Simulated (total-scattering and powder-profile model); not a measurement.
# Preferred orientation in the powder pattern of EuMg₂Sb₂

EuMg₂Sb₂ in the trigonal space group P3̄m1, a = 4.695 Å and c = 7.724 Å. The lines were simulated for Cu Kα₁ radiation, once for crystallites that point in all directions alike and once for a sample with a preferred orientation. Lines that stand closer than their width are drawn as one, and each pattern is scaled to its own strongest.

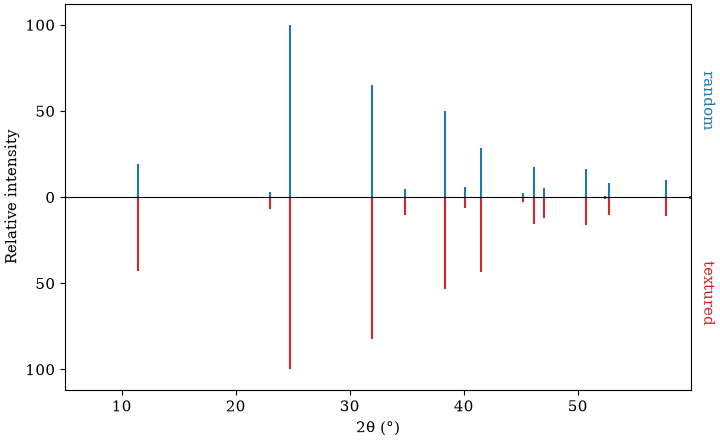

(001) at 11.4° changes most, from 19 % to 43 % of the strongest peak. The texture follows the March–Dollase function with parameter 1.5, over 1: crystallites lie mostly with (010) planes standing on the sample's surface, as needles do, and reflections of planes near to (010) lose. Positions don't change, so such a pattern still fits the lattice but not the intensities that the structure alone would give.
